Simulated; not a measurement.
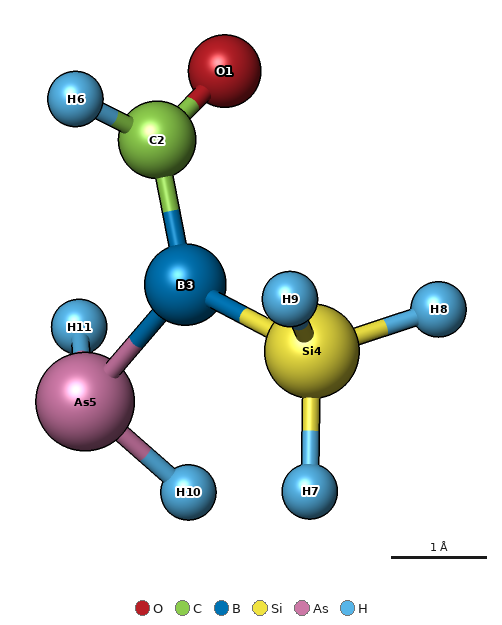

Figure 1. The starting structure (ball-and-stick view, seen at an oblique angle; atoms are numbered from 1 in the order of the input).

Run report: CH$_{6}$AsBOSi, molecular dynamics (part 1 of 2)

- system: CH$_{6}$AsBOSi, SMILES O=CB([SiH3])[AsH2]
- method: RKS r2SCAN-d3bj/6-31G*

The geometry comes from this level: PBE0-D4/def2-TZVP. Figures and captions count atoms from 1; the log counts them from 0 in places.

Input
```yaml
crystal:
  periodic: [false, false, false]
  atoms:
    - {symbol: O, position_ang: [-0.927659, 0.921451, 2.158934]}
    - {symbol: C, position_ang: [-0.584516, 1.293377, 1.056078]}
    - {symbol: B, position_ang: [0.124289, 0.295341, 0.082640]}
    - {symbol: Si, position_ang: [-0.973166, -0.944113, -1.058656]}
    - {symbol: As, position_ang: [2.098016, 0.374203, -0.112577]}
    - {symbol: H, position_ang: [-0.783529, 2.346707, 0.740729]}
    - {symbol: H, position_ang: [-0.142955, -1.643461, -2.075649]}
    - {symbol: H, position_ang: [-1.572829, -1.953073, -0.142695]}
    - {symbol: H, position_ang: [-2.072289, -0.218460, -1.752821]}
    - {symbol: H, position_ang: [2.393205, -1.105588, -0.205711]}
    - {symbol: H, position_ang: [2.506734, 0.576613, 1.330329]}
basis:
  gaussian: {orbitals: "6-31G*"}
hamiltonian: {xc: {name: r2SCAN}, dispersion: d3bj}
md: {timestep: 0.5 fs, n_steps: 30, ensemble: nvt_langevin, temperature: 1500, initial_velocities: maxwell_boltzmann, friction: 0.01, seed: 41}
```

Launch command:
```bash
dft run in.yaml --threads 4 --pin off --events-out ev --progress --plain --max-ram 10444MiB
```

Log
```
Warning: the engine holds no damping parameters fitted to this dispersion correction and functional, so the run takes those fitted to r2scan beside the three-body term, which d3bj leaves out (hamiltonian.dispersion, under Limitations)
Functional definition: r2SCAN
  name "r2SCAN"
  cite "Furness, Kaplan, Ning, Perdew & Sun, J. Phys. Chem. Lett. 11, 8208 (2020) doi:10.1021/acs.jpclett.0c02405"
  cite "Furness, Kaplan, Ning, Perdew & Sun, J. Phys. Chem. Lett. 11, 9248 (2020) doi:10.1021/acs.jpclett.0c03077"
  parent r2scan
  parameter k0 = 0.174
  parameter k1 = 0.065
  parameter a1 = 4.9479
  exchange = r2scan_x(k0 = k0, k1 = k1, a1 = a1)
  correlation = r2scan_c
1284 factors; their error is unknown
mean field evaluation 1: about -72560.2389 eV, gradient 4.2e1 eV
mean field evaluation 2: about -72508.3044 eV, gradient 1.3e2 eV
mean field evaluation 4: about -72563.5457 eV, gradient 1.1e1 eV
mean field evaluation 8: about -72564.0389 eV, gradient 2.7e-1 eV
mean field evaluation 16: about -72563.9122 eV, gradient 2.8e-3 eV
mean field -72563.91224392 eV, -2666.6745893777 hartree, gradient 4.4e-5 eV, S^2 0.000000; 0 other end points of the search recorded, 0 dependent functions left out
the calculation of the forces begins
reference -72563.91225458 eV, -2666.6745897696 hartree; 36, 36 occupied and 75, 75 virtual orbitals, 1284 factors
md step     0: t =     0.00 fs  T =  1363.6 K  F+E_penalty+E_count = -72563.99333997 eV  E_kin = 1.938900 eV  (30 SCF iters)
these checks for a lower state are left out or cut short: starts, cluster_reference, orbital_swaps, neighbouring_geometries, increment
1284 factors; their error is unknown
mean field -72563.89615016 eV, -2666.6739979430 hartree, gradient 2.0e-5 eV, S^2 0.000000; 0 other end points of the search recorded, 0 dependent functions left out
the calculation of the forces begins
reference -72563.89616084 eV, -2666.6739983354 hartree; 36, 36 occupied and 75, 75 virtual orbitals, 1284 factors
md step     1: t =     0.50 fs  T =  1397.5 K  F+E_penalty+E_count = -72563.97724556 eV  E_kin = 1.986994 eV  (31 SCF iters)
[... from here on the SCF iterations and repeated set-up lines of each step are left out, up to the last step ...]
md step     2: t =     1.00 fs  T =  1344.0 K  F+E_penalty+E_count = -72563.91157667 eV  E_kin = 1.910965 eV  (31 SCF iters)
md step     3: t =     1.50 fs  T =  1203.1 K  F+E_penalty+E_count = -72563.80950076 eV  E_kin = 1.710635 eV  (31 SCF iters)
md step     4: t =     2.00 fs  T =  1098.8 K  F+E_penalty+E_count = -72563.68813573 eV  E_kin = 1.562344 eV  (32 SCF iters)
md step     5: t =     2.50 fs  T =  1066.9 K  F+E_penalty+E_count = -72563.55924738 eV  E_kin = 1.516925 eV  (32 SCF iters)
md step     6: t =     3.00 fs  T =   943.5 K  F+E_penalty+E_count = -72563.44011819 eV  E_kin = 1.341557 eV  (31 SCF iters)
md step     7: t =     3.50 fs  T =   857.2 K  F+E_penalty+E_count = -72563.34855082 eV  E_kin = 1.218856 eV  (33 SCF iters)
md step     8: t =     4.00 fs  T =   849.1 K  F+E_penalty+E_count = -72563.29153852 eV  E_kin = 1.207235 eV  (33 SCF iters)
md step     9: t =     4.50 fs  T =   884.9 K  F+E_penalty+E_count = -72563.26868409 eV  E_kin = 1.258156 eV  (32 SCF iters)
md step    10: t =     5.00 fs  T =   855.7 K  F+E_penalty+E_count = -72563.27520536 eV  E_kin = 1.216663 eV  (33 SCF iters)
md step    11: t =     5.50 fs  T =   890.3 K  F+E_penalty+E_count = -72563.29993170 eV  E_kin = 1.265895 eV  (33 SCF iters)
md step    12: t =     6.00 fs  T =   920.6 K  F+E_penalty+E_count = -72563.32497322 eV  E_kin = 1.308952 eV  (32 SCF iters)
md step    13: t =     6.50 fs  T =   966.0 K  F+E_penalty+E_count = -72563.34017887 eV  E_kin = 1.373536 eV  (32 SCF iters)
md step    14: t =     7.00 fs  T =   956.6 K  F+E_penalty+E_count = -72563.33963185 eV  E_kin = 1.360214 eV  (32 SCF iters)
md step    15: t =     7.50 fs  T =   968.7 K  F+E_penalty+E_count = -72563.32023627 eV  E_kin = 1.377421 eV  (33 SCF iters)
md step    16: t =     8.00 fs  T =   926.1 K  F+E_penalty+E_count = -72563.27843285 eV  E_kin = 1.316768 eV  (32 SCF iters)
md step    17: t =     8.50 fs  T =   878.8 K  F+E_penalty+E_count = -72563.21638934 eV  E_kin = 1.249588 eV  (33 SCF iters)
md step    18: t =     9.00 fs  T =   879.4 K  F+E_penalty+E_count = -72563.14662237 eV  E_kin = 1.250453 eV  (51 SCF iters)
md step    19: t =     9.50 fs  T =   851.3 K  F+E_penalty+E_count = -72563.08103274 eV  E_kin = 1.210378 eV  (32 SCF iters)
md step    20: t =    10.00 fs  T =   831.2 K  F+E_penalty+E_count = -72563.03117239 eV  E_kin = 1.181834 eV  (32 SCF iters)
md step    21: t =    10.50 fs  T =   766.9 K  F+E_penalty+E_count = -72563.00876845 eV  E_kin = 1.090444 eV  (33 SCF iters)
md step    22: t =    11.00 fs  T =   831.3 K  F+E_penalty+E_count = -72563.00720540 eV  E_kin = 1.181989 eV  (32 SCF iters)
md step    23: t =    11.50 fs  T =   884.2 K  F+E_penalty+E_count = -72563.01166865 eV  E_kin = 1.257156 eV  (32 SCF iters)
md step    24: t =    12.00 fs  T =   822.1 K  F+E_penalty+E_count = -72563.01684282 eV  E_kin = 1.168865 eV  (32 SCF iters)
md step    25: t =    12.50 fs  T =   877.6 K  F+E_penalty+E_count = -72563.01695167 eV  E_kin = 1.247781 eV  (32 SCF iters)
md step    26: t =    13.00 fs  T =   896.2 K  F+E_penalty+E_count = -72563.01119469 eV  E_kin = 1.274327 eV  (32 SCF iters)
md step    27: t =    13.50 fs  T =   893.3 K  F+E_penalty+E_count = -72563.00537156 eV  E_kin = 1.270150 eV  (33 SCF iters)
md step    28: t =    14.00 fs  T =   919.4 K  F+E_penalty+E_count = -72563.00246635 eV  E_kin = 1.307207 eV  (33 SCF iters)
md step    29: t =    14.50 fs  T =   924.7 K  F+E_penalty+E_count = -72563.00320349 eV  E_kin = 1.314811 eV  (32 SCF iters)
these checks for a lower state are left out or cut short: starts, cluster_reference, orbital_swaps, neighbouring_geometries, increment
1284 factors; their error is unknown
mean field evaluation 256: about -72562.9258 eV, gradient 2.3e-5 eV
mean field -72562.92582515 eV, -2666.6383391565 hartree, gradient 2.3e-5 eV, S^2 0.000000; 0 other end points of the search recorded, 0 dependent functions left out
the calculation of the forces begins
reference -72562.92583608 eV, -2666.6383395582 hartree; 36, 36 occupied and 75, 75 virtual orbitals, 1284 factors
1284 factors; their error is unknown
mean field -72562.92582515 eV, -2666.6383391564 hartree, gradient 2.3e-5 eV, S^2 0.000000; 1 other end points of the search recorded, 0 dependent functions left out
the calculation of the forces begins
reference -72562.92583608 eV, -2666.6383395582 hartree; 36, 36 occupied and 75, 75 virtual orbitals, 1284 factors
md step    30: t =    15.00 fs  T =   934.6 K  F+E_penalty+E_count = -72563.00688557 eV  E_kin = 1.328865 eV  (51 SCF iters)
```

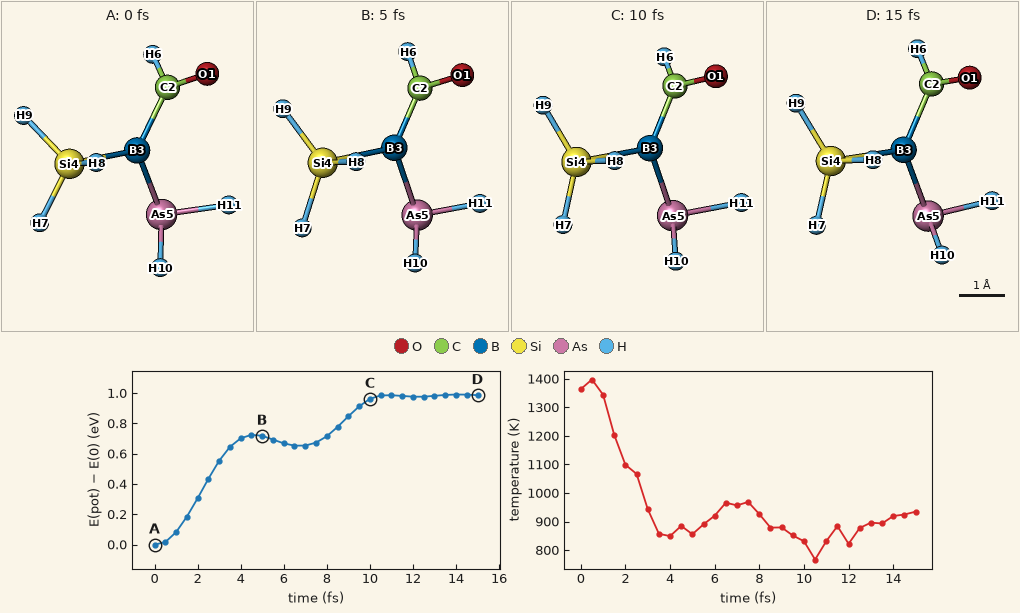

Figure 2. Frames of the molecular dynamics (ball-and-stick, seen at a tilt) above the curves, on which the letters mark them. The trajectory kept here has 31 frames over 15 fs. The temperature starts at 1364 K, ranges from 767 to 1397 K and averages 880 K over the second half. The potential energy ends 0.986 eV above its first value. After an unweighted best fit of the last frame on the first, the root-mean-square displacement is 0.25 Å, and H10 has moved furthest (0.45 Å).

```
Total energy: -72563.00689651 eV, -2666.6413184739 hartree
Atom 0 at    -0.789905     0.869696     2.183046 Å, force    -0.988290    -0.497642     2.922550 eV/Å
Atom 1 at    -0.585290     1.363298     1.117714 Å, force     1.471554     1.302437    -3.914323 eV/Å
Atom 2 at     0.126666     0.292166     0.165453 Å, force    -0.798473     1.199348    -0.975697 eV/Å
Atom 3 at    -1.148760    -1.006999    -0.947888 Å, force     1.297225     1.375631     2.076694 eV/Å
Atom 4 at     2.149457     0.390012    -0.183306 Å, force    -0.703074    -1.410598     0.133017 eV/Å
Atom 5 at    -0.783985     2.513416     0.790202 Å, force    -0.013599    -1.617583     0.934520 eV/Å
Atom 6 at    -0.208820    -1.867782    -1.686964 Å, force    -0.434659    -0.090475    -0.956830 eV/Å
Atom 7 at    -1.397972    -1.783820     0.257841 Å, force    -0.463441    -0.695832     0.518897 eV/Å
Atom 8 at    -2.469007    -0.330894    -1.232279 Å, force     0.485488    -0.372984    -0.663121 eV/Å
Atom 9 at     2.161024    -1.151216     0.254190 Å, force     0.465051     1.116615    -0.182428 eV/Å
Atom 10 at     2.763964     1.041234     1.065145 Å, force    -0.317781    -0.308917     0.106720 eV/Å
Dipole moment:     0.030585     0.050542    -0.394347 e Å
```

Trajectory as extended XYZ (Å, eV, eV/Å), 31 frames, from step=0 to step=30
```
11
Properties=species:S:1:pos:R:3:forces:R:3 step=0 time_fs=0.0 energy=-72563.99334 temperature=1363.6
O    -0.9277    0.9215    2.1589   -0.2850  -0.5122   1.0249
C    -0.5845    1.2934    1.0561    0.2887   0.3993  -0.9499
B     0.1243    0.2953    0.0826   -0.0510  -0.0567   0.0409
Si   -0.9732   -0.9441   -1.0587    0.0600   0.0389   0.0322
As    2.0980    0.3742   -0.1126    0.0348   0.1242  -0.1537
H    -0.7835    2.3467    0.7407   -0.0311   0.2339  -0.0800
H    -0.1430   -1.6435   -2.0756    0.0070  -0.0485  -0.0476
H    -1.5728   -1.9531   -0.1427   -0.0413  -0.0478   0.0106
H    -2.0723   -0.2185   -1.7528   -0.0599   0.0024  -0.0248
H     2.3932   -1.1056   -0.2057    0.0458  -0.1111   0.0443
H     2.5067    0.5766    1.3303    0.0320  -0.0224   0.1031
11
Properties=species:S:1:pos:R:3:forces:R:3 step=1 time_fs=0.5 energy=-72563.97725 temperature=1397.5
O    -0.9223    0.9208    2.1624   -0.1485  -0.3905   0.5329
C    -0.5831    1.2916    1.0507   -0.0616   1.0901  -0.3776
B     0.1214    0.3012    0.0912    0.0521  -0.2724  -0.2574
Si   -0.9806   -0.9449   -1.0574    0.0960  -0.1220   0.2912
As    2.1000    0.3736   -0.1146   -0.2482   0.4118  -0.5032
H    -0.7870    2.3723    0.7409    0.0919  -0.4151   0.0329
H    -0.1260   -1.6531   -2.0595   -0.1319   0.0426  -0.0022
H    -1.5726   -1.9610   -0.1189    0.0678   0.1240  -0.1682
H    -2.1001   -0.2243   -1.7285    0.0149  -0.0410  -0.0642
H     2.3802   -1.0923   -0.2041    0.1220  -0.4220   0.0588
H     2.5117    0.5987    1.3039    0.1454  -0.0056   0.4569
11
Properties=species:S:1:pos:R:3:forces:R:3 step=2 time_fs=1.0 energy=-72563.91158 temperature=1344.0
O    -0.9170    0.9199    2.1658   -0.0165  -0.2566   0.0329
C    -0.5815    1.2899    1.0452   -0.4032   1.6938   0.2425
B     0.1186    0.3071    0.0997    0.1733  -0.5093  -0.5686
Si   -0.9885   -0.9459   -1.0558    0.1657  -0.2796   0.5184
As    2.1018    0.3730   -0.1165   -0.5434   0.7213  -0.8754
H    -0.7897    2.3973    0.7392    0.1920  -0.9663   0.1234
H    -0.1093   -1.6635   -2.0442   -0.2825   0.1431   0.0562
H    -1.5733   -1.9686   -0.0966    0.1611   0.2737  -0.3273
H    -2.1272   -0.2310   -1.7042    0.0819  -0.0754  -0.1072
H     2.3669   -1.0783   -0.2027    0.2027  -0.7709   0.0733
H     2.5168    0.6201    1.2775    0.2689   0.0261   0.8317
11
Properties=species:S:1:pos:R:3:forces:R:3 step=3 time_fs=1.5 energy=-72563.80950 temperature=1203.1
O    -0.9121    0.9192    2.1689    0.1035  -0.1375  -0.4359
C    -0.5804    1.2885    1.0394   -0.7295   2.2169   0.8844
B     0.1157    0.3133    0.1080    0.3181  -0.7691  -0.8816
Si   -0.9962   -0.9469   -1.0536    0.2323  -0.4287   0.7111
As    2.1037    0.3726   -0.1182   -0.8181   0.9768  -1.2259
H    -0.7934    2.4195    0.7377    0.2710  -1.3971   0.1765
H    -0.0940   -1.6739   -2.0303   -0.4317   0.2446   0.1187
H    -1.5749   -1.9776   -0.0758    0.2438   0.4179  -0.4773
H    -2.1524   -0.2360   -1.6818    0.1562  -0.1160  -0.1373
H     2.3543   -1.0673   -0.2014    0.2703  -1.0721   0.0923
H     2.5247    0.6412    1.2530    0.3842   0.0645   1.1750
11
Properties=species:S:1:pos:R:3:forces:R:3 step=4 time_fs=2.0 energy=-72563.68814 temperature=1098.8
O    -0.9069    0.9188    2.1718    0.1985  -0.0468  -0.8275
C    -0.5796    1.2872    1.0341   -1.0231   2.6715   1.4816
B     0.1134    0.3197    0.1158    0.4714  -1.0396  -1.1890
Si   -1.0037   -0.9478   -1.0511    0.2930  -0.5510   0.8836
As    2.1054    0.3725   -0.1204   -1.0622   1.1915  -1.5273
H    -0.7983    2.4383    0.7372    0.3335  -1.7211   0.1992
H    -0.0830   -1.6846   -2.0180   -0.5590   0.3351   0.1701
H    -1.5759   -1.9863   -0.0562    0.3087   0.5444  -0.6083
H    -2.1750   -0.2395   -1.6611    0.2255  -0.1557  -0.1596
H     2.3430   -1.0583   -0.2014    0.3273  -1.3297   0.1159
H     2.5348    0.6627    1.2303    0.4864   0.1013   1.4611
11
Properties=species:S:1:pos:R:3:forces:R:3 step=5 time_fs=2.5 energy=-72563.55925 temperature=1066.9
O    -0.9013    0.9177    2.1745    0.2714   0.0281  -1.1547
C    -0.5787    1.2860    1.0295   -1.2833   3.0519   2.0340
B     0.1117    0.3261    0.1232    0.6310  -1.3199  -1.4949
Si   -1.0109   -0.9487   -1.0484    0.3504  -0.6481   1.0598
As    2.1071    0.3726   -0.1227   -1.2824   1.3777  -1.7908
H    -0.8023    2.4520    0.7372    0.3744  -1.9422   0.2057
H    -0.0749   -1.6962   -2.0048   -0.6641   0.4122   0.2003
H    -1.5762   -1.9928   -0.0364    0.3586   0.6514  -0.7227
H    -2.1963   -0.2428   -1.6408    0.2867  -0.1905  -0.1836
H     2.3324   -1.0507   -0.2012    0.3777  -1.5590   0.1421
H     2.5456    0.6845    1.2091    0.5797   0.1384   1.7047
11
Properties=species:S:1:pos:R:3:forces:R:3 step=6 time_fs=3.0 energy=-72563.44012 temperature=943.5
O    -0.8958    0.9163    2.1769    0.3245   0.0910  -1.4313
C    -0.5779    1.2850    1.0252   -1.5035   3.3692   2.5507
B     0.1098    0.3321    0.1305    0.7981  -1.6043  -1.7967
Si   -1.0178   -0.9497   -1.0460    0.4217  -0.7192   1.2398
As    2.1090    0.3730   -0.1250   -1.4532   1.4819  -1.9724
H    -0.8031    2.4609    0.7382    0.3893  -2.0763   0.1991
H    -0.0661   -1.7075   -1.9898   -0.7613   0.4772   0.2148
H    -1.5772   -1.9959   -0.0171    0.3969   0.7286  -0.8176
H    -2.2159   -0.2458   -1.6194    0.3326  -0.2156  -0.2205
H     2.3214   -1.0470   -0.2001    0.4102  -1.6933   0.1749
H     2.5569    0.7058    1.1917    0.6448   0.1607   1.8592
11
Properties=species:S:1:pos:R:3:forces:R:3 step=7 time_fs=3.5 energy=-72563.34855 temperature=857.2
O    -0.8912    0.9148    2.1788    0.3576   0.1366  -1.6381
C    -0.5772    1.2847    1.0217   -1.6659   3.5976   2.9852
B     0.1079    0.3367    0.1376    0.9564  -1.8621  -2.0658
Si   -1.0243   -0.9512   -1.0438    0.4922  -0.7657   1.4383
As    2.1109    0.3735   -0.1275   -1.5660   1.4876  -2.0531
H    -0.8005    2.4645    0.7411    0.3795  -2.1218   0.1794
H    -0.0578   -1.7173   -1.9732   -0.8395   0.5210   0.2043
H    -1.5805   -1.9966    0.0007    0.4315   0.7821  -0.8965
H    -2.2329   -0.2479   -1.5958    0.3559  -0.2274  -0.2746
H     2.3113   -1.0479   -0.1996    0.4248  -1.7041   0.2167
H     2.5688    0.7276    1.1783    0.6734   0.1563   1.9042
11
Properties=species:S:1:pos:R:3:forces:R:3 step=8 time_fs=4.0 energy=-72563.29154 temperature=849.1
O    -0.8867    0.9134    2.1807    0.3723   0.1739  -1.7789
C    -0.5762    1.2852    1.0193   -1.7644   3.7128   3.3173
B     0.1065    0.3404    0.1442    1.0932  -2.0892  -2.2851
Si   -1.0303   -0.9529   -1.0412    0.5531  -0.7774   1.6553
As    2.1128    0.3741   -0.1300   -1.6294   1.4239  -2.0587
H    -0.7950    2.4613    0.7440    0.3432  -2.0694   0.1599
H    -0.0524   -1.7252   -1.9543   -0.8825   0.5341   0.1583
H    -1.5848   -1.9945    0.0170    0.4595   0.8095  -0.9525
H    -2.2477   -0.2499   -1.5698    0.3543  -0.2233  -0.3434
H     2.3028   -1.0518   -0.1992    0.4290  -1.6256   0.2617
H     2.5831    0.7503    1.1670    0.6716   0.1306   1.8664
11
Properties=species:S:1:pos:R:3:forces:R:3 step=9 time_fs=4.5 energy=-72563.26868 temperature=884.9
O    -0.8820    0.9119    2.1828    0.3706   0.2054  -1.8705
C    -0.5755    1.2865    1.0181   -1.7870   3.7050   3.5488
B     0.1059    0.3435    0.1499    1.1814  -2.2603  -2.4361
Si   -1.0362   -0.9546   -1.0382    0.6115  -0.7606   1.8619
As    2.1145    0.3751   -0.1326   -1.6310   1.2878  -1.9831
H    -0.7877    2.4533    0.7475    0.2847  -1.9350   0.1379
H    -0.0491   -1.7322   -1.9340   -0.9044   0.5295   0.0923
H    -1.5883   -1.9900    0.0316    0.4763   0.8114  -0.9824
H    -2.2621   -0.2530   -1.5427    0.3437  -0.2112  -0.4155
H     2.2955   -1.0591   -0.1961    0.4220  -1.4550   0.3057
H     2.6008    0.7735    1.1579    0.6321   0.0830   1.7410
11
Properties=species:S:1:pos:R:3:forces:R:3 step=10 time_fs=5.0 energy=-72563.27520 temperature=855.7
O    -0.8774    0.9105    2.1849    0.3532   0.2261  -1.9195
C    -0.5755    1.2888    1.0177   -1.7181   3.5485   3.6942
B     0.1063    0.3457    0.1549    1.2043  -2.3645  -2.5200
Si   -1.0420   -0.9566   -1.0349    0.6599  -0.7166   2.0567
As    2.1163    0.3761   -0.1351   -1.5681   1.1186  -1.8121
H    -0.7788    2.4411    0.7534    0.1997  -1.7007   0.0978
H    -0.0474   -1.7373   -1.9134   -0.9065   0.5068   0.0109
H    -1.5890   -1.9852    0.0456    0.4799   0.8004  -0.9991
H    -2.2761   -0.2564   -1.5169    0.3369  -0.2026  -0.4779
H     2.2899   -1.0690   -0.1905    0.4081  -1.2211   0.3482
H     2.6188    0.7983    1.1525    0.5506   0.0051   1.5209
```

The run behind this (11 atoms in its input) took 82 s of wall time on 4 threads of Arm Neoverse V2. The host was shared, and the program was a development build.
